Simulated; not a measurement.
## Phonon-limited resistivity of LaCoSi (P4/nmm)

Wanted: the electron–phonon coupling λ, α²F(ω) and the phonon-limited resistivity of LaCoSi (P4/nmm), on meshes from cheap to dear.

Method: DFT PBEsol, scalar-relativistic, plane waves, PAW; PAW set soft_1.

The experiments to compare with:

“Temperature - pressure phase diagram of CeCoSi: Pressure induced high-temperature phase” (2013, arxiv:1311.0130) quotes from earlier work for LaCoSi (reference compound for phonon subtraction): Sommerfeld coefficient γ (electronic specific heat coefficient of the nonmagnetic reference) 14.5 mJ/(mol K²).

Most raw output is cut from this account.

**1. Starting point**

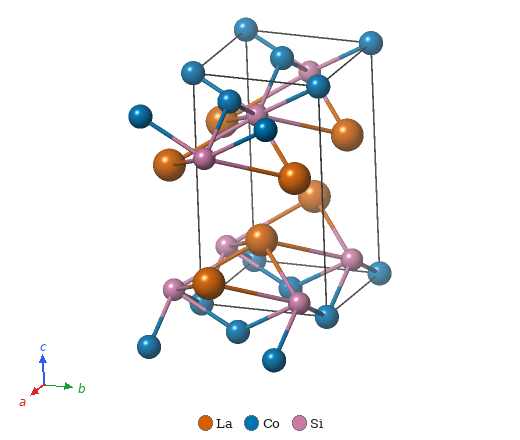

The cell as given, slightly off an axis (lanthanum orange, cobalt blue, silicon pink). 2×1×1 cells are drawn. Some periodic images of atoms are drawn too.

**2. Relaxing cell and atoms**

Lattice constant and positions set the bands and the force constants, so the cell is relaxed first.

File input.yaml:

```yaml
crystal:
  lattice:
    - [4.06113066, 0.0, 0.0]
    - [0.0, 4.06113066, 0.0]
    - [0.0, 0.0, 7.30427839]
  atoms:
    - { symbol: La, position: [0.0, 0.5, 0.30481981] }
    - { symbol: La, position: [0.5, 0.0, 0.69518019] }
    - { symbol: Co, position: [0.0, 0.0, 0.0], spin: 0.4 }
    - { symbol: Co, position: [0.5, 0.5, 0.0], spin: 0.4 }
    - { symbol: Si, position: [0.0, 0.5, 0.84599804] }
    - { symbol: Si, position: [0.5, 0.0, 0.15400196] }
kpoints:
  mp_grid: { grid: [6, 6, 4] }
hamiltonian:
  xc: pbesol
  pseudopotentials: { kind: paw, paw: { folder: soft_1 }, xc_functional: pbe }
scf:
  occupations: { method: gaussian, width: 0.1 }
output:
  forces: true
  stress: true
  eigenvalues: true
  populations: true
magnetization:
  spin_polarized: true
relax:
  adjacent_minimum: "off"
  f_tol: 0.005
  max_steps: 80
  cell: { stress_tol: 0.05 }
```

Started as:

```sh
$ dft run input.yaml --threads 8 --pin off --max-ram 20480MiB --backend cpu --events-out ev --progress --plain --runs-dir out
```

Run time: 18 s. Hardware: 8 threads of INTEL XEON PLATINUM 8581C at 2.30GHz (Emerald Rapids), shared host; peak memory 0.83 GiB; 2.1 min of CPU time.

The steps of the relaxation:

```
step  energy less that of the first step (eV)  largest force component (eV/Å)  pressure (GPa)  volume (Å³)
   1                                   0.0000                          0.1109           -2.69       120.47
   2                                  -0.0288                          0.1945            1.31       110.07
   3                                  -0.0658                          0.0723           -0.38       115.09
   4                                  -0.0676                          0.0838           -0.78       115.04
   5                                  -0.0702                          0.0153           -0.13       114.39
   6                                  -0.0704                          0.0142           -0.03       114.35
   7                                  -0.0704                          0.0002            0.01       114.35
  8*                                  -0.0693                          0.0003            0.01       114.35
```

Relaxation steps marked * repeat the geometry before them on a plane-wave basis chosen anew for their cell, so energy and pressure can jump there.

The run keeps the 16 symmetry operations that it works with, so distortions that break them were not tested.

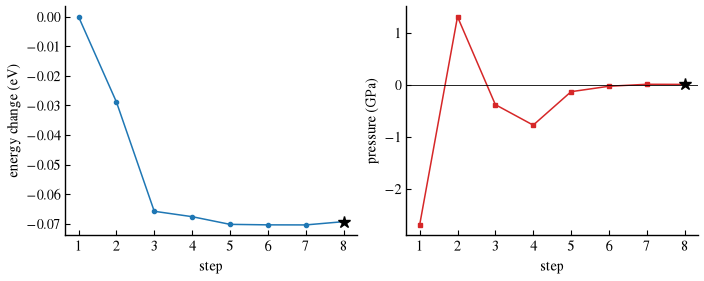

Energy and pressure along the relaxation. Stars mark steps on a basis chosen anew.

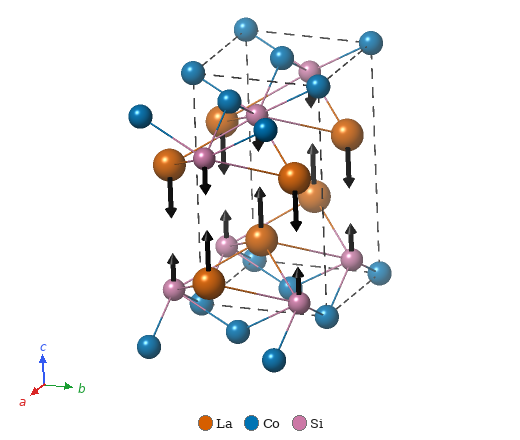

Displacements in the relaxation, exaggerated, measured against the changing cell; the longest in the cell stands for 0.07 Å. 2×1×1 cells are drawn. Some periodic images of atoms are drawn too.

```
conventional cell, symmetrised  before  after  change
                         a (Å)   4.061  3.976  -2.1 %
                         b (Å)   4.061  3.976  -2.1 %
                         c (Å)   7.304  7.232  -1.0 %
              volume (Å³/atom)   20.08  19.06  -5.1 %
```

The atoms that moved most (Å, as changes of fractional coordinates times the final cell):

```
atom     dx     dy      dz  length
 La1  0.000  0.000   0.069   0.069
 La2  0.000  0.000  -0.069   0.069
 Si5  0.000  0.000  -0.047   0.047
 Si6  0.000  0.000   0.047   0.047
```

Numbers from this step:

| Quantity | Value |
| --- | --- |
| magnetization | 0.4270 μB |
| absolute magnetization | 0.6839 μB |
| site moments | -0.01446, -0.01446, 0.2744, 0.2744, -0.007010, -0.007010 μB |
| pressure | 0.007991 GPa |
| volume per atom | 19.06 Å³/atom |
| metallic on mesh | yes |
| gap on the k-mesh | 0 eV |

The largest force is now 3.1e-4 eV/Å and the largest stress component 0.0095 GPa.

**3. Tight relaxation**

Phonons are second derivatives about the minimum, so the remaining forces must be small: the thresholds are tightened.

input.yaml, the sections that differ from step 2:

```yaml
crystal:
  lattice:
    - [3.9763544418, 0.0, 0.0]
    - [0.0, 3.9763544418, 0.0]
    - [0.0, 0.0, 7.231939387]
  atoms:
    - { symbol: La, position: [0.0, 0.5, 0.314335814] }
    - { symbol: La, position: [0.5, 0.0, 0.685664186] }
    - { symbol: Co, position: [0.0, 0.0, 0.0], spin: 0.3 }
    - { symbol: Co, position: [0.5, 0.5, 0.0], spin: 0.3 }
    - { symbol: Si, position: [0.0, 0.5, 0.8394885877] }
    - { symbol: Si, position: [0.5, 0.0, 0.1605114123] }
kpoints:
  mp_grid: { grid: [8, 8, 4] }
scf:
  occupations: { method: gaussian, width: 0.15 }
relax:
  adjacent_minimum: "off"
  f_tol: 0.001
  max_steps: 60
  cell: { stress_tol: 0.01 }
# hamiltonian, output, magnetization: as in step 2
```

Run time: 20 s. Hardware: 8 threads; peak memory 0.86 GiB.

Relaxation path:

```
step  energy less that of the first step (eV)  largest force component (eV/Å)  pressure (GPa)  volume (Å³)
   1                                   0.0000                          0.0279            0.13       114.35
   2                                  -0.0003                          0.0190           -0.07       114.59
   3                                  -0.0004                          0.0070           -0.01       114.55
   4                                  -0.0005                          0.0036            0.02       114.48
   5                                  -0.0005                          0.0036           -0.02       114.52
   6                                  -0.0005                          0.0001            0.00       114.50
   7                                  -0.0005                          0.0001            0.00       114.50
```

The log counts 1 steps on a newly chosen plane-wave basis, not all of them marked here; energy and pressure can jump at such steps.

```
conventional cell, symmetrised  before  after  change
                         a (Å)   3.976  3.986  +0.2 %
                         b (Å)   3.976  3.986  +0.2 %
                         c (Å)   7.232  7.207  -0.3 %
              volume (Å³/atom)   19.06  19.08  +0.1 %
```

The relaxed structure:

```xyz
6
Lattice="3.9859 0.0000 0.0000 0.0000 3.9859 0.0000 0.0000 0.0000 7.2068" Properties=species:S:1:pos:R:3 pbc="T T T"
La    0.0000    1.9929    2.2655
La    1.9929    0.0000    4.9413
Co    0.0000    0.0000    0.0000
Co    1.9929    1.9929    0.0000
Si    0.0000    1.9929    6.0517
Si    1.9929    0.0000    1.1552
```

This step gave:

```
magnetization          : 0.5350 μB
absolute magnetization : 0.7759 μB
site moments           : -0.01287, -0.01287, 0.3233, 0.3233, -0.006873, -0.006873 μB
pressure               : 2.53e-4 GPa
volume per atom        : 19.08 Å³/atom
```

The largest force is now 9.9e-5 eV/Å and the largest stress component 0.0013 GPa, small enough for phonons.

**4. Phonons: q 2×2×1, k 4×4×2**

Before any scattering is computed, the phonons show whether the structure is a minimum.

File input.yaml:

```yaml
crystal:
  lattice:
    - [3.9858771026, 0.0, 0.0]
    - [0.0, 3.9858771026, 0.0]
    - [0.0, 0.0, 7.2068415214]
  atoms:
    - { symbol: La, position: [0.0, 0.5, 0.3143551359] }
    - { symbol: La, position: [0.5, 0.0, 0.6856448641] }
    - { symbol: Co, position: [0.0, 0.0, 0.0], spin: 0.36 }
    - { symbol: Co, position: [0.5, 0.5, 0.0], spin: 0.36 }
    - { symbol: Si, position: [0.0, 0.5, 0.8397099113] }
    - { symbol: Si, position: [0.5, 0.0, 0.1602900887] }
kpoints:
  mp_grid: { grid: [4, 4, 2] }
hamiltonian:
  xc: pbesol
  pseudopotentials: { kind: paw, paw: { folder: soft_1 }, xc_functional: pbe }
scf:
  occupations: { method: gaussian, width: 0.15 }
output:
  eigenvalues: true
  populations: true
magnetization:
  spin_polarized: true
phonons:
  method: dfpt
  qmesh: [2, 2, 1]
  temperatures: { t_max: 1000, t_step: 50 }
  qpath:
    path:
      - [[0.0, 0.0, 0.0], [0.0, 0.5, 0.0], [0.5, 0.5, 0.0], [0.0, 0.0, 0.0], [0.0, 0.0, 0.5], [0.0, 0.5, 0.5], [0.5, 0.5, 0.5], [0.0, 0.0, 0.5]]
      - [[0.0, 0.5, 0.0], [0.0, 0.5, 0.5]]
      - [[0.5, 0.5, 0.0], [0.5, 0.5, 0.5]]
    npoints: 10
```

Elapsed: 51 s, on 8 threads; peak memory 2.2 GiB.

This step gave:

* magnetization: 0.4207 μB
* absolute magnetization: 0.5976 μB
* site moments: -0.008539, -0.008539, 0.2514, 0.2514, -0.006107, -0.006107 μB
* zero point energy: 0.2302 eV/cell
* share of imaginary modes in the plain interpolation between solved wavevectors: 0
* highest frequency, solved or plainly interpolated: 363.6 cm⁻¹
* Debye temperature (second moment): 431 K

Solved on the 2×2×1 mesh alone; all other wavevectors are interpolated, and an axis with one point has no dispersion of its own. The phonon branches at the labelled points (cm⁻¹):

```
    point  branch 1  branch 2  branch 3  branch 4  branch 15  branch 16  branch 17  branch 18
        Γ         0         0         0       101        354        354        364        364
        X        87        87       110       110        352        352        357        357
        M        92        92        93        93        348        348        354        354
        Γ         0         0         0       101        354        354        364        364
        Z        28        28        44        95        354        354        364        364
        R        93        93       103       103        352        352        357        357
        A        93        93       102       102        348        348        354        354
        Z        28        28        44        95        354        354        364        364
jump to X        87        87       110       110        352        352        357        357
        R        93        93       103       103        352        352        357        357
jump to M        92        92        93        93        348        348        354        354
        A        93        93       102       102        348        348        354        354
```

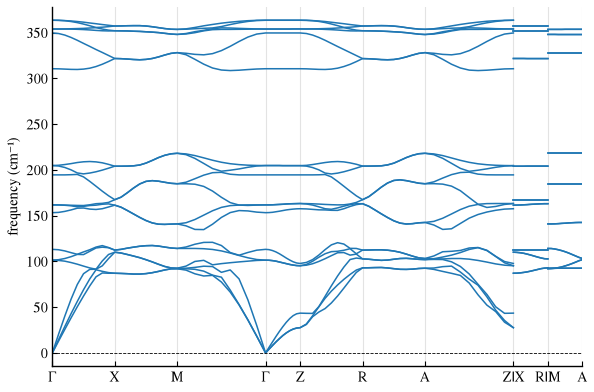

Phonon branches along the path.

Among the solved wavevectors the lowest mode, translations apart, is 87.1 cm⁻¹, so these are real on this k mesh.

**5. Electron–phonon run: q 2×2×1, k 4×4×2, scattering 8×8×8**

The cheapest meshes give a first estimate and the cost of a run.

input.yaml, as its differences from that of step 4:

```diff
@@ -34 +34,5 @@
     npoints: 10
+  electrical_resistivity:
+    mesh: [8, 8, 8]
+    temperatures: [20.0, 50.0, 80.0, 100.0, 150.0, 200.0, 273.0, 300.0, 400.0, 500.0, 600.0, 800.0]
+  electron_occupations: "off"
```

It took 1.9 min on 8 threads; peak memory 2.4 GiB; 13 min of CPU time.

This step gave:

* resistivity at 300 K: 33.31 μΩ cm, mean of the axes
* resistivity times mean free path: 21.7, 21.7, 40.68 × 10⁻¹⁶ Ω m² (xx, yy, zz)
* coupling constant λ, spin up: 0.4421
* coupling constant λ, spin down: 0.1153
* log mean phonon energy ħω_log, spin up: 18.03 meV
* log mean phonon energy ħω_log, spin down: 15.29 meV
* density of states at the Fermi level, spin up: 2.053 states/eV a spin and cell
* density of states at the Fermi level, spin down: 0.7905 states/eV a spin and cell
* transport coupling constant λ_tr, spin up: 0.527, 0.527, 0.3356 (xx, yy, zz)
* transport coupling constant λ_tr, spin down: 0.1183, 0.1183, 0.1745 (xx, yy, zz)
* Drude plasma energy, spin up: 2.308, 2.308, 1.616 eV (xx, yy, zz)
* Drude plasma energy, spin down: 1.576, 1.576, 1.828 eV (xx, yy, zz)

One curve a spin channel. The Eliashberg function α²F by phonon energy:

```
phonon energy (meV)   α²F up  α²F tr up  α²F down  α²F tr down
                  5   0.0163     0.0104   0.00349      0.00252
                 10   0.0895      0.114    0.0447       0.0558
                 15  0.00693    0.00867   0.00246      0.00237
                 20    0.558      0.584    0.0457       0.0429
                 25    0.438      0.460    0.0304       0.0401
                 30        0          0         0            0
                 35        0          0         0            0
                 40   0.0787      0.118    0.0299       0.0560
```

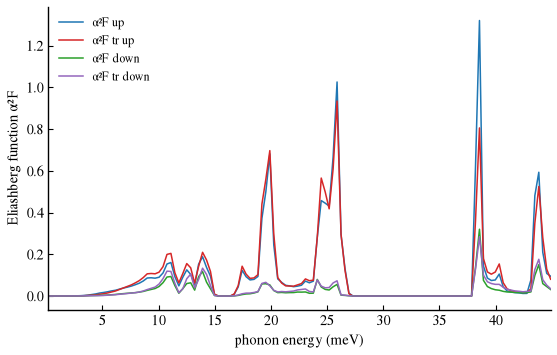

Eliashberg function α²F, plotted against phonon energy.

Resistivity, by row:

```
T (K)  ρ_xx (μΩ cm)     ρ_yy     ρ_zz  ρ by Ziman's lowest order, mean  ρ by relaxation times, mean  within 2 % of the coarser mesh
   20       0.06141  0.06141  0.08825                           0.1622                      0.08708                              no
   50         1.416    1.416    2.188                            2.606                        1.653                              no
   80         4.122    4.122    6.076                            6.603                        4.623                              no
  100         6.262    6.262    9.042                            9.591                        6.946                              no
  150         11.97    11.97    16.97                            17.43                        13.19                              no
  200         17.78    17.78    25.06                            25.38                        19.57                              no
  273         26.25    26.25    36.83                               37                        28.87                              no
  300         29.39    29.39    41.16                             41.3                         32.3                              no
  400         41.13    41.13    57.31                            57.36                        45.08                              no
  500         53.13    53.13    73.61                            73.77                        58.08                              no
  600         65.48    65.48    90.15                            90.73                        71.38                              no
  800         91.11    91.11    123.5                            126.5                         98.7                              no
```

Some states were left unconverged by the eigensolver. By its own test the run is not converged in the mesh. λ = 0.351 and 33.3 μΩ cm at 300 K. The run's own test puts 48 % between its two finest meshes on the component of the resistivity at 300 K that moves most, so it is not converged. By the run's own test λ of one spin channel moves by 34 % between its two finest scattering meshes.

**6. Electron–phonon run: q 2×2×1, k 6×6×3, scattering 8×8×8**

The next rung changes the k mesh of the density and its response.

input.yaml, as its differences from that of step 5:

```diff
@@ -13,3 +13,3 @@
 kpoints:
-  mp_grid: { grid: [4, 4, 2] }
+  mp_grid: { grid: [6, 6, 3] }
 hamiltonian:
@@ -37,2 +37 @@
     temperatures: [20.0, 50.0, 80.0, 100.0, 150.0, 200.0, 273.0, 300.0, 400.0, 500.0, 600.0, 800.0]
-  electron_occupations: "off"
```

The mesh is denser.

Wall time 2.2 min (8 threads); peak memory 2.1 GiB; 15 min of CPU time.

This step gave:

```yaml
magnetization: 0.4772 μB
absolute_magnetization: 0.7209 μB
site_moments: -0.01326, -0.01326, 0.2958, 0.2958, -0.007084, -0.007084 μB
zero_point_energy: 0.2332 eV/cell
highest_frequency_solved_or_plainly_interpolated: 364.1 cm⁻¹
debye_temperature_second_moment: 435 K
resistivity_at_300_k: 35.24 μΩ cm, mean of the axes
resistivity_times_mean_free_path: 23.04, 23.04, 39.03 × 10⁻¹⁶ Ω m² (xx, yy, zz)
coupling_constant_lambda_spin_up: 0.3815
coupling_constant_lambda_spin_down: 0.04665
log_mean_phonon_energy_omega_log_spin_up: 18.87 meV
log_mean_phonon_energy_omega_log_spin_down: 16.63 meV
density_of_states_at_the_fermi_level_spin_up: 1.992 states/eV a spin and cell
density_of_states_at_the_fermi_level_spin_down: 4.28 states/eV a spin and cell
transport_coupling_constant_lambda_tr_spin_up: 0.4665, 0.4665, 0.3131 (xx, yy, zz)
transport_coupling_constant_lambda_tr_spin_down: 0.2338, 0.2338, 0.2489 (xx, yy, zz)
```

Phonon-limited, linearised Boltzmann equation on a 8x8x8 mesh. The resistivity by temperature; values in μΩ cm:

```
temperature (K)  along x  along z
             20   0.0530   0.0733
             50     1.57      1.9
             80     4.96     5.47
            100     7.66     8.23
            150     14.7     15.7
            200     21.3     23.3
            273     30.5     34.3
            300     33.7     38.3
            400     45.4     53.1
            500     56.9     67.8
            600     68.4     82.7
            800     92.1      113
```

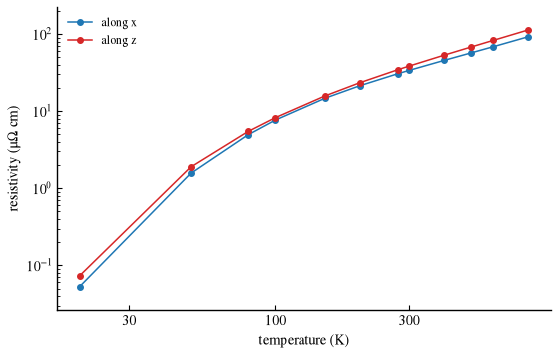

Resistivity against temperature.

By its own test the run is not converged in the mesh. λ = 0.153 and 35.2 μΩ cm at 300 K, against 0.351 and 33.3 in the run with q 2×2×1, k 4×4×2, scattering 8×8×8 (-56.4 % and +5.8 %). The run's own test puts 40 % between its two finest meshes on the component of the resistivity at 300 K that moves most, more than that change; on the next coarser mesh the mean ρ changes by -3.9 % between the two runs, against +5.8 % on the finest. By the run's own test λ of one spin channel moves by 31 % between its two finest scattering meshes.

(Continued in part 2 of 2.)

[Logs are printed without paths, hosts, clocks, repeated set-up lines and the standing remarks that a program may print on its own settings, such as how far it seeks lower states.]

[Hosts, paths, dates, database ids (printed as entryN), source tags and the programs' standing remarks are cut or masked in the printed files.]
